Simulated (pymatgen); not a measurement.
# Ca₆MnN₅: X-ray and neutron lines compared

Ca₆MnN₅, hexagonal, space group P6₃/mcm (No. 193); a = 6.206 Å and c = 12.295 Å (computed by DFT). The two patterns below are simulations from the same structure, for Co Kα radiation (1.7903 Å) and neutrons of 1.5402 Å (without magnetic scattering). The axis d doesn’t depend on the wavelength, so lines of the same planes stand at the same place.

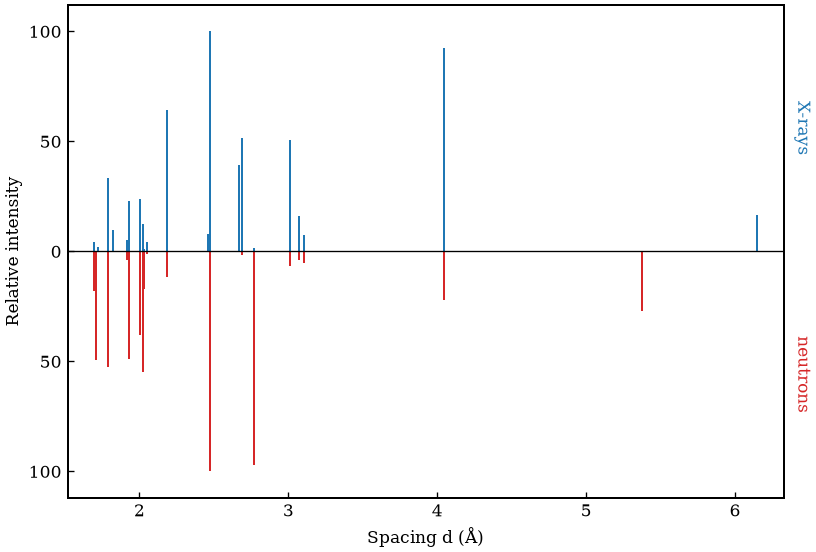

(113), at d = 2.474 Å, is the strongest line with both in the range shown. (112) goes from 2 % with X-rays to 97 % with neutrons. (102) goes from 93 % with X-rays to 22 % with neutrons. X-rays scatter from electrons, so Mn with 25 of them outweighs N with 7, and the atoms' scattering falls off towards small d. Neutrons scatter from nuclei, without such a fall-off, and with scattering lengths that have nothing to do with the number of electrons: −3.7 fm for Mn, 4.7 fm for Ca and 9.4 fm for N. The negative sign of Mn means a phase opposite to that of the other nuclei. The X-ray pattern was computed with B factors of 1.0 to 1.2 Å², the neutron pattern with the atoms at rest. Both patterns are scaled to their strongest line in the range shown; lines under about 1 % are missing. The run says nothing on whether this crystal structure is the stable one.

Measured cost of the runs behind these results (pymatgen, Ca6MnN5), all on 1 thread of Arm Neoverse V1, shared host:

| run | wall time |
| --- | --- |
| X-ray powder pattern | 1.5 s |
| neutron powder pattern | 1.4 s |
